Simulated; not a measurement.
## The self-interstitial Ti_i (6-fold void) in TiO2 (Pbcn) at charge +2

How does the lattice of TiO2 (Pbcn) respond to Ti_i (6-fold void) at charge +2, and which states lie at the filling edge? The model is a cell of 96 host atoms with 1 Ti put in.

Main program and level: unnamed code; plane-wave PAW DFT, r2SCAN; relaxation and single points of a defect supercell at fixed charge in a uniform background.

**1. Set-up**

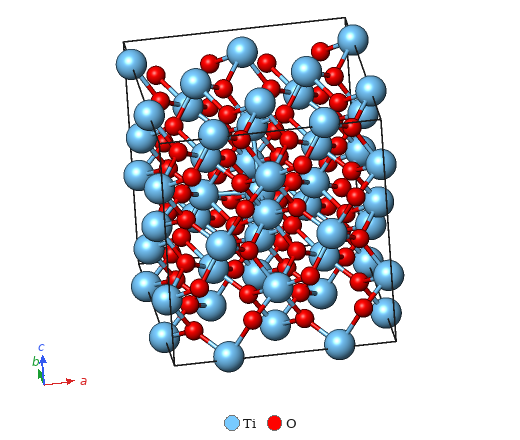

The starting structure, seen slightly off an axis (titanium blue, oxygen red). Some periodic images of atoms are drawn too.

The cell holds 97 atoms: 33 Ti and 64 O. Cell: a = 9.092 Å, b = 11.028 Å, c = 9.789 Å, α = 90.0°, β = 90.0°, γ = 90.0°. It derives from TiO2 (space group Pbcn). Nearest the centre at fractional (0.000, 0.309, 0.375): Ti97 at 0.00 Å, O57 at 1.97 Å, O12 at 1.97 Å, O55 at 1.97 Å, O6 at 1.97 Å, O65 at 2.04 Å, O8 at 2.04 Å, Ti1 at 2.30 Å. The cell carries charge +2.

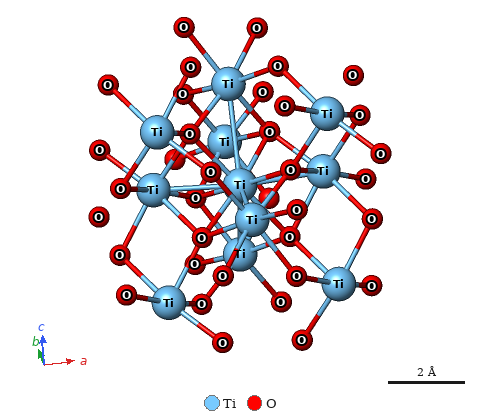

The atoms within 5 Å of the centre. Bonds to atoms that aren't drawn are left out.

Known beforehand: the electronic dielectric constant, (8.12, 6.56, 7.66), and the static one, (96.87, 32.60, 88.34), computed on the host (DFPT, PBEsol, on the r2SCAN cell), and a cell off the functional's own equilibrium shifts the ionic part.

The cell's shortest repeat is 9.1 Å.

The total moment is held at 2 μB.

**2. Relaxing the atoms, r2SCAN**

Random displacements of about 0.05 Å break the site symmetry at the start, so that the relaxation can reach a distorted minimum if there is one. Forces are taken at one point at (¼, ¼, ¼). The cell holds 2 electrons fewer than the neutral one, with a uniform background that keeps it neutral on the whole. The moment is locked at 2 μB to get this spin state; other moments, where tried, are runs of their own.

File qp2_M2.relax/input.yaml:

```yaml
crystal:
  lattice:
    - [4.54609151, 0.0, 0.0]
    - [0.0, 5.51384227, 0.0]
    - [0.0, 0.0, 4.89463554]
  atoms:
    - { symbol: Ti, position: [0.5, 0.67581718, 0.75] }
    - { symbol: Ti, position: [0.0, 0.82418282, 0.25] }
    - { symbol: Ti, position: [0.5, 0.32418282, 0.25] }
    - { symbol: Ti, position: [0.0, 0.17581718, 0.75] }
    - { symbol: O, position: [0.72887119, 0.61816223, 0.08083418] }
    - { symbol: O, position: [0.22887119, 0.88183777, 0.91916582] }
    - { symbol: O, position: [0.77112881, 0.88183777, 0.58083418] }
    - { symbol: O, position: [0.27112881, 0.61816223, 0.41916582] }
    - { symbol: O, position: [0.72887119, 0.38183777, 0.58083418] }
    - { symbol: O, position: [0.22887119, 0.11816223, 0.41916582] }
    - { symbol: O, position: [0.77112881, 0.11816223, 0.08083418] }
    - { symbol: O, position: [0.27112881, 0.38183777, 0.91916582] }
  supercell: [2, 2, 2]
  defects: [{ interstitial: { symbol: Ti, position: [0.0, 0.308589, 0.375] } }]
total_charge: 2
basis:
  ecutwfc: 500
  xc_grid: 2
hamiltonian:
  xc: r2scan
  pseudopotentials: { kind: paw, paw: { folder: soft_1 } }
kpoints:
  mp_grid: { grid: [1, 1, 1], shift: [0.25, 0.25, 0.25] }
magnetization:
  spin_polarized: true
  initial_magnetization: 2
  spin_locking: { lock_magnetization: hard }
scf:
  occupations: { method: fixed }
  max_iter: 100
output:
  forces: true
  charged_corrections: { epsilon: [8.12, 6.56, 7.66], static_epsilon: [96.87, 32.6, 88.34] }
relax:
  f_tol: 0.02
  max_steps: 80
  random_displacement: { amplitude: 0.05, seed: 7651 }
checkpoint:
  write: "../qp2_M2.relax.run"
  compress: false
  write_wavefunctions: true
  write_every: 100000
```

Command:

```
$ dft run input.yaml --threads 32 --pin off --max-ram 56524MiB --backend cuda --events-out ev --progress --plain --runs-dir out --max-vram 78GiB
```

Log:

```text
Warning: This run holds its total moment fixed (magnetization.spin_locking.lock_magnetization: hard) and mixes its density by anderson or broyden (scf.mixing.algorithm, typed or taken by auto). Slabs  [...]
Engine: dft, aarch64-unknown-linux-gnu
[...]
Pseudopotential: Ti, paw, valence charge 12, recommended cutoff 500 eV (meta_gga), soft_1/Ti.paw
Pseudopotential: O, paw, valence charge 6, recommended cutoff 500 eV (meta_gga), soft_1/O.paw
Functional definition: r2SCAN
[...]
Crystal: 97 atoms, lattice volume = 981.528 Å³
Basis set: ecut = 500 eV, 24899 PW (Γ), exchange–correlation on 144×162×144 points (8 copies of the dense FFT grid, shifted against one another)
Bands: 487, of which v1, the nominal top of the filled ones, is band 389 counted from 1 (388 counted from 0)
[...]
spin=Collinear: Resta preconditioning applied to the charge; magnetization (m = ρ↑ − ρ↓) channel mixes plain (no charge-response kernel on spin).
SCF iter   2: F=—  HF=-119203.475590 eV  |F-HF|=—  |Δ(HF+E_count)|=    8.65e0  Δρ=3.19e-2 (↑2.91e-2 ↓3.19e-2)  dr2=3.27e1  dr2_τ=1.10e0  dr2_m=6.68e-1  M=2.000 μB ∫|m|=2.605 μB  β_m=1.20  ethr=3.10e-3 [...]
[...]
SCF iter  14: F=-119205.362815 eV  HF=-119205.362814 eV  |F-HF|=1.05e-6  |Δ(HF+E_count)|=   5.78e-6  Δρ=1.30e-5 (↑1.30e-5 ↓1.29e-5)  dr2=3.47e-6  dr2_τ=9.03e-8  dr2_m=2.24e-8  M=2.000 μB ∫|m|=2.181 μB [...]
SCF 1 converged in 14 iterations: F = -119205.362815 eV  dr2 = 3.47e-6
[...]
relax step   1: F+E_penalty+E_count = -119205.36281512 eV  Δ(F+E_penalty+E_count) = +0.000e0 eV  max|allowed force component| = 8.446e0 eV/Å  Δτ_max = 0.0000 Å  (14 SCF iters, dr2 threshold 1.00e-5 eV [...]
[...]
relax step   7: F+E_penalty+E_count = -119210.87926905 eV  Δ(F+E_penalty+E_count) = -4.564e-4 eV  max|allowed force component| = 1.144e-2 eV/Å  Δτ_max = 0.0044 Å  (9 SCF iters, accepted)
[...]
SCF converged after 2 iterations
[...]
```

It took 13 s on 1 × NVIDIA GB200 with 32 threads of Arm Neoverse V2, shared host; peak memory 2.8 GiB.

Relaxation path:

| step | energy less that of the first step (eV) | largest force component (eV/Å) |
| --- | --- | --- |
| 1 | 0.0000 | 8.4461 |
| 2 | -4.4132 | 3.2237 |
| 3 | -5.3563 | 0.6381 |
| 4 | -5.4807 | 0.3633 |
| 5 | -5.5138 | 0.0756 |
| 6 | -5.5160 | 0.0231 |
| 7 | -5.5165 | 0.0114 |

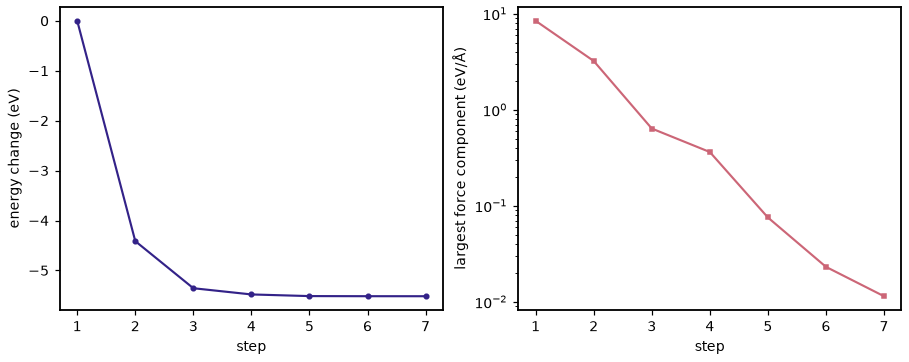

Energy and largest force along the relaxation.

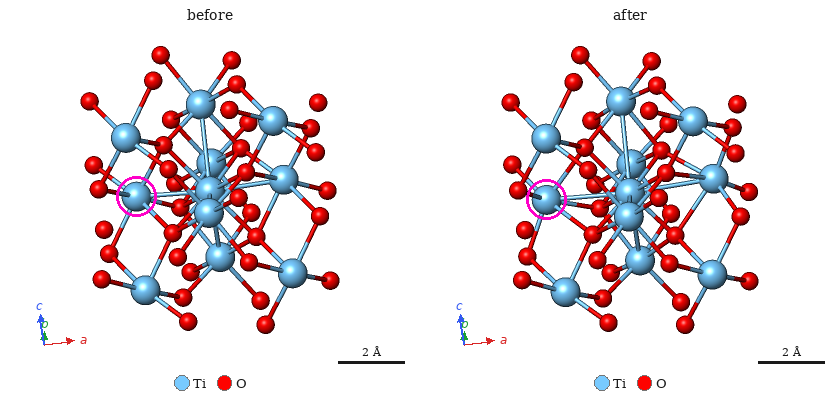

Before and after: the atoms that start within 5 Å of the centre. Ti49, which moves most, is ringed if it is among them. Bonds to atoms that aren't drawn are left out.

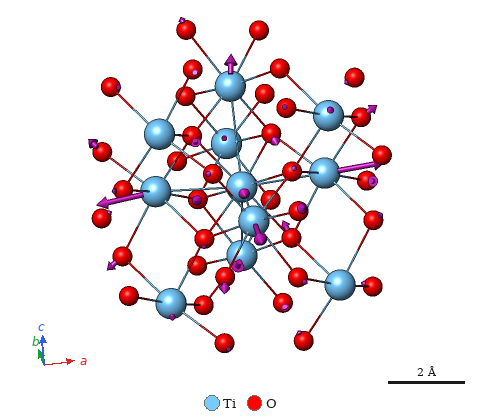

Displacements in the relaxation from the typed sites near the centre, exaggerated, the mean shift taken out; the longest in the cell stands for 0.32 Å. Bonds to atoms that aren't drawn are left out.

The atoms that moved most (Å, from the sites as typed, ahead of the random displacement, the mean shift of all atoms taken out):

```csv
atom,dx,dy,dz,length
Ti49,-0.313,-0.019,-0.031,0.315
Ti1,0.312,-0.019,0.031,0.314
Ti4,0.001,-0.307,0.000,0.307
Ti14,0.022,0.088,0.106,0.139
Ti2,-0.021,0.088,-0.106,0.139
Ti50,-0.026,0.059,-0.103,0.122
Ti62,0.026,0.059,0.103,0.121
Ti97,0.000,-0.092,0.001,0.092
```

The largest force component ends at 0.0114 eV/Å, within the tolerance of 0.02 eV/Å. The energy fell by 5.52 eV, counted from the randomly displaced start.

Neighbours of Ti97 at the end:

| atom | distance (Å) |
| --- | --- |
| O12 | 1.932 |
| O57 | 1.932 |
| O65 | 1.975 |
| O8 | 1.976 |
| O55 | 1.987 |
| O6 | 1.987 |
| Ti1 | 2.615 |
| Ti49 | 2.616 |
| Ti4 | 2.649 |

**3. Levels and charges at this geometry**

The relaxed structure is kept and the sampling changed to a 2×2×2 shifted mesh. This run also reports how far each state near the gap is spread, and the spin density at the nuclei.

The sampling is now a 2×2×2 shifted mesh.

File qp2_M2.point/input.yaml:

```yaml
crystal:
  checkpoint: "../qp2_M2.relax.run"
  host: checkpoint
total_charge: 2
basis:
  ecutwfc: 500
  xc_grid: 2
hamiltonian:
  xc: r2scan
  pseudopotentials: { kind: paw, paw: { folder: soft_1 } }
kpoints:
  mp_grid: { grid: [2, 2, 2], shift: [0.5, 0.5, 0.5] }
magnetization:
  spin_polarized: true
  initial_magnetization: 2
  spin_locking: { lock_magnetization: hard }
scf:
  occupations: { method: fermi_dirac, width: 0.01 }
  max_iter: 100
output:
  forces: true
  eigenvalues: true
  charged_corrections:
    epsilon: [8.12, 6.56, 7.66]
    static_epsilon: [96.87, 32.6, 88.34]
    defect_position: [0.0, 0.308589, 0.375]
  eigenstates: { localisation: true }
  populations: true
  efg: {}
checkpoint:
  read: "../qp2_M2.relax.run"
  write: "../qp2_M2.point.run"
  compress: false
  write_wavefunctions: false
  write_every: 100000
```

Log:

```text
[...]
crystal.checkpoint: the structure is that of <dir>, a `relax` run, at its step 7: its result, under r2scan at a charge of 2 e; 97 atoms read, 0 with a starting moment; crystal.structure_sha256 for thi [...]
[...]
Crystal: 97 atoms, lattice volume = 981.528 Å³
Basis set: ecut = 500 eV, 24899 PW (Γ), exchange–correlation on 144×162×144 points (8 copies of the dense FFT grid, shifted against one another)
[...]
SCF iter   1: F=—  HF=-119210.880510 eV  |F-HF|=—  |Δ(HF+E_count)|=         —  Δρ=2.06e-4 (↑2.06e-4 ↓6.17e-5)  dr2=6.73e-4  dr2_τ=9.53e-6  dr2_m=9.23e-5  M=2.000 μB ∫|m|=2.261 μB  β_m=1.20  ethr=2.19e [...]
[...]
SCF 1 converged in 9 iterations: F = -119210.887560 eV  dr2 = 3.49e-8
[...]
SCF converged after 9 iterations
[...]
--- Löwdin populations: 97 sites ---
[...]
spilling = 0.003182 (of n_electrons = 778.000000)
[...]
```

Run time: 12 s. Hardware: 1 × NVIDIA GB200 with 32 threads; peak memory 3.5 GiB.

Under r2SCAN at a 2×2×2 shifted mesh the largest force component on this structure is 0.04 eV/Å.

States next to the filling edge at the first k-point, on the run's own zero (eigenstates.tsv). The participation number counts the atoms that a state is spread over, of 97; bands count from 0.

| spin | band | energy (eV) | occupation | participation | largest share on | share |
| --- | --- | --- | --- | --- | --- | --- |
| down | 382 | 8.577 | 1.00 | 39.4 | O29 | 0.06 |
| down | 383 | 8.582 | 1.00 | 46.3 | O24 | 0.05 |
| down | 384 | 8.602 | 1.00 | 42.7 | O95 | 0.05 |
| down | 385 | 8.630 | 1.00 | 39.1 | O78 | 0.06 |
| down | 386 | 8.656 | 1.00 | 40.7 | O42 | 0.04 |
| down | 387 | 8.713 | 1.00 | 55.6 | O82 | 0.03 |
| down | 388 | 11.836 | 0.00 | 20.5 | Ti97 | 0.13 |
| down | 389 | 12.043 | 0.00 | 37.6 | Ti25 | 0.05 |
| down | 390 | 12.060 | 0.00 | 30.8 | Ti88 | 0.07 |
| down | 391 | 12.089 | 0.00 | 34.7 | Ti13 | 0.08 |
| down | 392 | 12.103 | 0.00 | 33.9 | Ti52 | 0.07 |
| up | 384 | 8.601 | 1.00 | 42.6 | O95 | 0.05 |
| up | 385 | 8.628 | 1.00 | 39.5 | O78 | 0.06 |
| up | 386 | 8.656 | 1.00 | 40.7 | O42 | 0.04 |
| up | 387 | 8.713 | 1.00 | 55.6 | O82 | 0.03 |
| up | 388 | 11.168 | 1.00 | 7.9 | Ti97 | 0.25 |
| up | 389 | 11.601 | 1.00 | 12.0 | Ti97 | 0.20 |
| up | 390 | 12.017 | 0.00 | 42.9 | Ti4 | 0.05 |
| up | 391 | 12.026 | 0.00 | 31.4 | Ti40 | 0.08 |
| up | 392 | 12.055 | 0.00 | 39.2 | Ti52 | 0.06 |
| up | 393 | 12.068 | 0.00 | 33.5 | Ti62 | 0.07 |
| up | 394 | 12.087 | 0.00 | 31.9 | Ti14 | 0.07 |

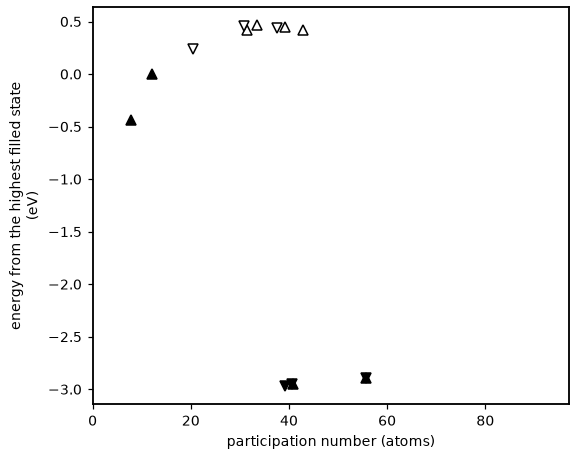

States next to the filling edge at the first k-point: energy against spread. Filled marks are occupied, open marks empty; triangles up and down are the spins.

Under r2SCAN at the first k-point of a 2×2×2 shifted mesh, the highest filled state is spin up, spread over 12 of 97 atoms, and the lowest empty one, 0.23 eV above it, is spin down, spread over 21 of 97 atoms.

The largest moments in the atoms' spheres: Ti97 0.39, Ti4 0.31, Ti14 0.10, Ti2 0.10, Ti1 0.08, Ti49 0.08 μB.

Isotropic hyperfine couplings from the contact spin densities (Fermi contact term with core polarisation, no dipolar part), the largest:

```
atom  isotope  distance from the centre (Å)  contact spin density (e/Å³)  A (MHz)
Ti97     47Ti                          0.09                       -0.503      9.4
 Ti4     47Ti                          2.74                       -0.433      8.1
Ti14     47Ti                          2.84                       -0.141      2.6
 Ti1     47Ti                          2.60                       -0.138      2.6
Ti49     47Ti                          2.61                       -0.138      2.6
 Ti2     47Ti                          2.83                       -0.137      2.6
  O9      17O                          3.67                       0.0438     -2.0
 O60      17O                          3.67                       0.0434     -2.0
 O69      17O                          4.43                       0.0253     -1.1
 O24      17O                          4.41                       0.0249     -1.1
```

From the caveats of place-levels on the r2SCAN run of this state at a 2×2×2 shifted mesh, each cut to its opening words:

- charge +2 (2 μB): it parts from the run at its places by a charge that spreads by about 3.1 Å along one vector (1.6 Å or more is wide), by its potential at epsilon [8.12, 6.56, [...]
- charge +2 (2 μB): its displacements don't fall off away from the defect: farther atoms stand 0.019 Å off the host's places
- charge +2 (2 μB): flagged: stability check not made

**4. Summary of results**

```yaml
charge: +2
total_moment: 2.00 μB, locked in the input
energy_over_the_lowest_state_of_this_charge_uncorrected: 0.14 eV
energy_gained_in_the_first_finished_relaxation_of_this_state_as_set_up: 5.52 eV, from the start as set up
largest_displacement_from_the_places_given_at_the_start: 0.32 Å
neighbours_of_ti97: O 1.93, O 1.93, O 1.98, O 1.98, O 1.99, O 1.99 Å
correction_by_place_levels_image_charge_and_alignment_r2scan: 0.63 eV
highest_filled_state_at_the_first_k_point: spin up, spread over 12 of 97 atoms
lowest_empty_state_at_the_first_k_point: 0.23 eV above it, spin down, spread over 21 of 97 atoms
largest_moment_in_an_atom_s_sphere: 0.39 μB on Ti97
largest_contact_hyperfine_coupling: 9.4 MHz (47Ti, Ti97)
```

At charge +2 the cell relaxes by 5.52 eV from its start (a figure that depends in part on that start) in its first finished relaxation; after the last one (r2SCAN) atoms stand up to 0.32 Å from the places given at the start; at the first k-point the highest filled state is spread over 12 of 97 atoms and the lowest empty one lies 0.23 eV above it. place-levels (r2SCAN) holds charge +2 at 0 μB (lowest) and 2 μB (0.14 eV over the lowest), and puts (+3/+2) at 2.69 eV and (+2/+1) at 2.93 eV above the valence top, with a gap of 3.05 eV. Another run of this charge, with another spin or start, lies 0.14 eV lower under r2SCAN at a 2×2×2 shifted mesh, a margin that sampling or further relaxation can turn. The energy fell by 5.516 eV from the randomly displaced start; against the sites as typed, Ti49 ends farthest off, by 0.32 Å, once the mean shift is taken out. Keep in mind: r2SCAN makes the gap too small and tends to spread out bound carriers.

[Logs are printed without paths, hosts, clocks, repeated set-up lines and the standing remarks that a program may print on its own settings, such as how far it seeks lower states.]

[Hosts, paths, dates, database ids (printed as entryN), source tags and the programs' standing remarks are cut or masked in the printed files.]

[A defect's name tells the site on which it was built; relaxed atoms can leave that site.]

[For some hosts the program warned that the k-mesh of the response run may be too coarse for force constants and the static dielectric constant; such warnings are not shown here.]
